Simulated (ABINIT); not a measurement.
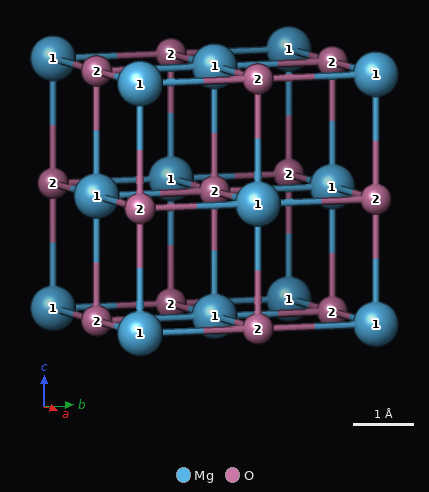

The structure as given in the input (ball-and-stick view of the cell 4 times as large as that of the calculation, set on its symmetry axes, seen slightly off an axis; atoms are numbered from 1 in the order of the input). Near neighbours in the crystal (not all of them lie inside the picture): Mg has 6 O at 2.10 Å; O has 6 Mg at 2.10 Å.

**Effective mass calculation, with input and output: MgO (part 1 of 2)**

System: MgO (Fm-3m, 2 atoms in the cell).
Method: Kohn-Sham DFT of a periodic cell, PBE, PseudoDojo NC SR PBE v0.5 standard, no spin polarisation (ABINIT 10.8.3).

The structure derives from a Materials Project entry.

Log:
```
.Version 10.8.3 of ABINIT
 DATASET    1 : space group Fm -3 m (#225); Bravais cF (face-center cubic)
================================================================================
 Values of the parameters that define the memory need for DATASET  1.
     intxc =       0    ionmov =       0      iscf =       7    lmnmax =       5
     lnmax =       5     mgfft =      32  mpssoang =       3    mqgrid =    3001
     natom =       2  nloc_mem =       1    nspden =       1   nspinor =       1
    nsppol =       1      nsym =      48    n1xccc =    2501    ntypat =       2
    occopt =       1   xclevel =       2
       mpw =        1410          nfft =       32768          nkpt =          29
================================================================================
================================================================================

 DATASET    2 : space group Fm -3 m (#225); Bravais cF (face-center cubic)
================================================================================
 Values of the parameters that define the memory need for DATASET  2.
     intxc =       0    ionmov =       0      iscf =      -2    lmnmax =       5
     lnmax =       5     mgfft =      32  mpssoang =       3    mqgrid =    3001
     natom =       2  nloc_mem =       1    nspden =       1   nspinor =       1
    nsppol =       1      nsym =      48    n1xccc =    2501    ntypat =       2
    occopt =       1   xclevel =       2
       mpw =        1411          nfft =       32768          nkpt =           1
================================================================================
================================================================================

 DATASET    3 : space group Fm -3 m (#225); Bravais cF (face-center cubic)
================================================================================
 Values of the parameters that define the memory need for DATASET  3 (RF).
     intxc =       0      iscf =      -3    lmnmax =      13     lnmax =       5
     mgfft =      32  mpssoang =       3    mqgrid =    3001     natom =       2
  nloc_mem =       1    nspden =       1   nspinor =       1    nsppol =       1
      nsym =      48    n1xccc =    2501    ntypat =       2    occopt =       1
   xclevel =       2
      nfft =       32768          nkpt =           1
================================================================================
================================================================================

--------------------------------------------------------------------------------
------------- Echo of variables that govern the present computation ------------
--------------------------------------------------------------------------------
 -outvars: echo values of preprocessed input variables --------
            acell      5.6041865537E+00  5.6041865537E+00  5.6041865537E+00 Bohr
              amu      2.43050000E+01  1.59994000E+01
           diemac      6.00000000E+00
           diemix      2.00000000E-01
             ecut      3.80000000E+01 Hartree
           getden1          0
           getden2          1
           getden3          1
           getwfk1          0
           getwfk2          0
           getwfk3          2
             iscf1          7
             iscf2         -2
             iscf3         -3
              ixc          11
           jdtset        1    2    3
           kptopt1          1
           kptopt2          0
           kptopt3          0
         kptrlatt        8    0    0      0    8    0      0    0    8
          kptrlen1     4.48334924E+01
          kptrlen2     3.00000000E+01
          kptrlen3     3.00000000E+01
            natom           2
            nband1          8
            nband2         14
            nband3         14
           nbdbuf1          0
           nbdbuf2          2
           nbdbuf3          2
           ndtset           3
            ngfft          32      32      32
             nkpt1         29
             nkpt2          1
             nkpt3          1
             nqpt1          0
             nqpt2          0
             nqpt3          1
            nstep1         80
            nstep2        200
            nstep3        200
             nsym          48
           ntypat           2
        optdriver1          0
        optdriver2          0
        optdriver3          1
           prtden1          1
           prtden2          1
           prtden3          0
        prtebands           0
           prteig           0
            prtwf1          0
            prtwf2          1
            prtwf3          0
           rfelfd1          0
           rfelfd2          0
           rfelfd3          2
            rprim      0.0000000000E+00  7.0710678120E-01  7.0710678120E-01
                       7.0710678120E-01  0.0000000000E+00  7.0710678120E-01
                       7.0710678120E-01  7.0710678120E-01  0.0000000000E+00
           shiftk1     0.00000000E+00  0.00000000E+00  0.00000000E+00
           shiftk2     5.00000000E-01  5.00000000E-01  5.00000000E-01
           shiftk3     5.00000000E-01  5.00000000E-01  5.00000000E-01
          spgroup         225
           tolvrs1     1.00000000E-14
           tolvrs2     0.00000000E+00
           tolvrs3     0.00000000E+00
           tolwfr1     0.00000000E+00
           tolwfr2     1.00000000E-20
           tolwfr3     1.00000000E-20
            typat      1  2
           useylm1          0
           useylm2          0
           useylm3          1
           xangst      0.0000000000E+00  0.0000000000E+00  0.0000000000E+00
                       2.0970013913E+00  2.0970013913E+00  2.0970013913E+00
            xcart      0.0000000000E+00  0.0000000000E+00  0.0000000000E+00
                       3.9627583152E+00  3.9627583152E+00  3.9627583152E+00
             xred      0.0000000000E+00  0.0000000000E+00  0.0000000000E+00
                       5.0000000000E-01  5.0000000000E-01  5.0000000000E-01
            znucl       12.00000    8.00000

================================================================================

 chkinp: Checking input parameters for consistency, jdtset=   1.

 chkinp: Checking input parameters for consistency, jdtset=   2.

 chkinp: Checking input parameters for consistency, jdtset=   3.

================================================================================
== DATASET  1 ==================================================================

--- !DatasetInfo
iteration_state: {dtset: 1, }
dimensions: {natom: 2, nkpt: 29, mband: 8, nsppol: 1, nspinor: 1, nspden: 1, mpw: 1410, }
cutoff_energies: {ecut:  38.0, pawecutdg:  -1.0, }
electrons: {nelect:   1.60000000E+01, charge:   0.00000000E+00, occopt:   1.00000000E+00, tsmear:   1.00000000E-02, }
meta: {optdriver: 0, ionmov: 0, optcell: 0, iscf: 7, paral_kgb: 0, }
...

 Exchange-correlation functional for the present dataset will be:
  GGA: Perdew-Burke-Ernzerhof functional - ixc=11
  J.P.Perdew, K.Burke, M.Ernzerhof, PRL 77, 3865 (1996)

 Real(R)+Recip(G) space primitive vectors, cartesian coordinates (Bohr,Bohr^-1):
 R(1)=  0.0000000  3.9627583  3.9627583  G(1)= -0.1261747  0.1261747  0.1261747
 R(2)=  3.9627583  0.0000000  3.9627583  G(2)=  0.1261747 -0.1261747  0.1261747
 R(3)=  3.9627583  3.9627583  0.0000000  G(3)=  0.1261747  0.1261747 -0.1261747
 Unit cell volume ucvol=  1.2445798E+02 bohr^3
 Angles (23,13,12)=  6.00000000E+01  6.00000000E+01  6.00000000E+01 degrees

 getcut: wavevector=  0.0000  0.0000  0.0000  ngfft=  32  32  32
         ecut(hartree)=     38.000   => boxcut(ratio)=   2.05769

--- Pseudopotential description ------------------------------------------------
- pspini: atom type   1  psp file is ./Mg.upf
  12.00000  10.00000  171031                  znucl, zion, pspdat
12 -101130 1 -1 1510                          pspcod,pspxc,lmax,lloc,mmax
     nproj     2     2     0

- pspini: atom type   2  psp file is ./O.upf
   8.00000   6.00000  171031                  znucl, zion, pspdat
12 -101130 2 -1 936                           pspcod,pspxc,lmax,lloc,mmax
     nproj     2     2     1

   2.46790215E+02                                ecore*ucvol(ha*bohr**3)
--------------------------------------------------------------------------------

================================================================================

--- !BeginCycle
iteration_state: {dtset: 1, }
solver: {iscf: 7, nstep: 80, nline: 4, wfoptalg: 0, }
tolerances: {tolvrs: 1.00E-14, }
...

     iter   Etot(hartree)      deltaE(h)  residm     vres2
 ETOT  1  -75.929147612196    -7.593E+01 4.659E-01 3.376E+02
 ETOT  2  -76.016114015505    -8.697E-02 2.388E-05 1.501E+02
 ETOT  3  -76.047897941066    -3.178E-02 4.420E-04 7.635E+00
 ETOT  4  -76.047058160151     8.398E-04 1.118E-04 1.631E+01
 ETOT  5  -76.050430437868    -3.372E-03 2.744E-05 7.509E-02
 ETOT  6  -76.050445614365    -1.518E-05 1.077E-07 7.933E-03
 ETOT  7  -76.050445754323    -1.400E-07 2.220E-08 3.003E-03
 ETOT  8  -76.050445999774    -2.455E-07 5.873E-10 1.696E-03
 ETOT  9  -76.050446438303    -4.385E-07 3.083E-09 2.720E-05
 ETOT 10  -76.050446444231    -5.929E-09 4.810E-11 2.022E-07
 ETOT 11  -76.050446444248    -1.619E-11 1.488E-13 2.255E-08
 ETOT 12  -76.050446444251    -3.283E-12 1.634E-14 2.278E-09
 ETOT 13  -76.050446444249     1.648E-12 3.007E-15 4.304E-11
 ETOT 14  -76.050446444252    -2.316E-12 1.410E-16 1.142E-11
 ETOT 15  -76.050446444253    -1.180E-12 1.960E-17 3.730E-14
 ETOT 16  -76.050446444252     1.108E-12 2.615E-20 2.180E-14
 ETOT 17  -76.050446444252    -5.116E-13 1.455E-21 4.098E-16

 At SCF step   17       vres2   =  4.10E-16 < tolvrs=  1.00E-14 =>converged.

 Cartesian components of stress tensor (hartree/bohr^3)
  sigma(1 1)= -1.85285836E-04  sigma(3 2)=  0.00000000E+00
  sigma(2 2)= -1.85285836E-04  sigma(3 1)=  0.00000000E+00
  sigma(3 3)= -1.85285836E-04  sigma(2 1)=  0.00000000E+00

--- !ResultsGS
iteration_state: {dtset: 1, }
comment   : Summary of ground state results
lattice_vectors:
- [  0.0000000,   3.9627583,   3.9627583, ]
- [  3.9627583,   0.0000000,   3.9627583, ]
- [  3.9627583,   3.9627583,   0.0000000, ]
lattice_lengths: [   5.60419,    5.60419,    5.60419, ]
lattice_angles: [ 60.000,  60.000,  60.000, ] # degrees, (23, 13, 12)
lattice_volume:   1.2445798E+02
convergence: {deltae: -5.116E-13, res2:  4.098E-16, residm:  1.455E-21, diffor: null, }
etotal    :  -7.60504464E+01
entropy   :   0.00000000E+00
fermie    :   1.77896907E-01
cartesian_stress_tensor: # hartree/bohr^3
- [ -1.85285836E-04,   0.00000000E+00,   0.00000000E+00, ]
- [  0.00000000E+00,  -1.85285836E-04,   0.00000000E+00, ]
- [  0.00000000E+00,   0.00000000E+00,  -1.85285836E-04, ]
pressure_GPa:   5.4513E+00
xred      :
- [  0.0000E+00,   0.0000E+00,   0.0000E+00, Mg]
- [  5.0000E-01,   5.0000E-01,   5.0000E-01,  O]
cartesian_forces: # hartree/bohr
- [ -0.00000000E+00,  -0.00000000E+00,  -0.00000000E+00, ]
- [ -0.00000000E+00,  -0.00000000E+00,  -0.00000000E+00, ]
force_length_stats: {min:   0.00000000E+00, max:   0.00000000E+00, mean:   0.00000000E+00, }
...

 Integrated electronic density in atomic spheres:
 ------------------------------------------------
 Atom  Sphere_radius  Integrated_density
    1        2.00000          8.40527241
    2        2.00000          6.31969376
================================================================================

 ----iterations are completed or convergence reached----

 Mean square residual over all n,k,spin=   52.560E-23; max=  14.552E-22
 reduced coordinates (array xred) for    2 atoms
       0.000000000000      0.000000000000      0.000000000000
       0.500000000000      0.500000000000      0.500000000000
 rms dE/dt=  0.0000E+00; max dE/dt=  0.0000E+00; dE/dt below (all hartree)
    1       0.000000000000      0.000000000000      0.000000000000
    2       0.000000000000      0.000000000000      0.000000000000

 cartesian coordinates (angstrom) at end:
    1      0.00000000000000     0.00000000000000     0.00000000000000
    2      2.09700139131405     2.09700139131405     2.09700139131405

 cartesian forces (hartree/bohr) at end:
    1     -0.00000000000000    -0.00000000000000    -0.00000000000000
    2     -0.00000000000000    -0.00000000000000    -0.00000000000000
 frms,max,avg= 0.0000000E+00 0.0000000E+00   0.000E+00  0.000E+00  0.000E+00 h/b

 cartesian forces (eV/Angstrom) at end:
    1     -0.00000000000000    -0.00000000000000    -0.00000000000000
    2     -0.00000000000000    -0.00000000000000    -0.00000000000000
 frms,max,avg= 0.0000000E+00 0.0000000E+00   0.000E+00  0.000E+00  0.000E+00 e/A
 length scales=  5.604186553700  5.604186553700  5.604186553700 bohr
              =  2.965607807855  2.965607807855  2.965607807855 angstroms
 Fermi (or HOMO) energy (hartree) =   0.17790   Average Vxc (hartree)=  -0.42142
 Eigenvalues (hartree) for nkpt=  29  k points:
 kpt#   1, nband=  8, wtk=  0.00195, kpt=  0.0000  0.0000  0.0000 (reduced coord)
  -2.47971   -1.25783   -1.25783   -1.25783   -0.45613    0.17790    0.17790    0.17790
 prteigrs : prtvol=0 or 1, do not print more k-points.

--- !EnergyTerms
iteration_state     : {dtset: 1, }
comment             : Components of total free energy in Hartree
kinetic             :  4.53474662864823E+01
hartree             :  2.06541415757081E+01
xc                  : -1.22547823775915E+01
Ewald energy        : -4.75873828440363E+01
psp_core            :  1.98291995130554E+00
local_psp           : -6.34768473180197E+01
non_local_psp       : -2.07159617181007E+01
total_energy        : -7.60504464442522E+01
total_energy_eV     : -2.06943807237384E+03
band_energy         : -1.27012789400056E+01
...

 Cartesian components of stress tensor (hartree/bohr^3)
  sigma(1 1)= -1.85285836E-04  sigma(3 2)=  0.00000000E+00
  sigma(2 2)= -1.85285836E-04  sigma(3 1)=  0.00000000E+00
  sigma(3 3)= -1.85285836E-04  sigma(2 1)=  0.00000000E+00

-Cartesian components of stress tensor (GPa)         [Pressure=  5.4513E+00 GPa]
- sigma(1 1)= -5.45129750E+00  sigma(3 2)=  0.00000000E+00
- sigma(2 2)= -5.45129750E+00  sigma(3 1)=  0.00000000E+00
- sigma(3 3)= -5.45129750E+00  sigma(2 1)=  0.00000000E+00

================================================================================
== DATASET  2 ==================================================================

--- !DatasetInfo
iteration_state: {dtset: 2, }
dimensions: {natom: 2, nkpt: 1, mband: 14, nsppol: 1, nspinor: 1, nspden: 1, mpw: 1411, }
cutoff_energies: {ecut:  38.0, pawecutdg:  -1.0, }
electrons: {nelect:   1.60000000E+01, charge:   0.00000000E+00, occopt:   1.00000000E+00, tsmear:   1.00000000E-02, }
meta: {optdriver: 0, ionmov: 0, optcell: 0, iscf: -2, paral_kgb: 0, }
...

 mkfilename : getden/=0, take file _DEN from output of DATASET   1.

 Exchange-correlation functional for the present dataset will be:
  GGA: Perdew-Burke-Ernzerhof functional - ixc=11
  J.P.Perdew, K.Burke, M.Ernzerhof, PRL 77, 3865 (1996)

 Real(R)+Recip(G) space primitive vectors, cartesian coordinates (Bohr,Bohr^-1):
 R(1)=  0.0000000  3.9627583  3.9627583  G(1)= -0.1261747  0.1261747  0.1261747
 R(2)=  3.9627583  0.0000000  3.9627583  G(2)=  0.1261747 -0.1261747  0.1261747
 R(3)=  3.9627583  3.9627583  0.0000000  G(3)=  0.1261747  0.1261747 -0.1261747
 Unit cell volume ucvol=  1.2445798E+02 bohr^3
 Angles (23,13,12)=  6.00000000E+01  6.00000000E+01  6.00000000E+01 degrees

 getcut: wavevector=  0.0000  0.0000  0.0000  ngfft=  32  32  32
         ecut(hartree)=     38.000   => boxcut(ratio)=   2.05769
--------------------------------------------------------------------------------
```

The command was `abinit run.abi > log 2>&1`.
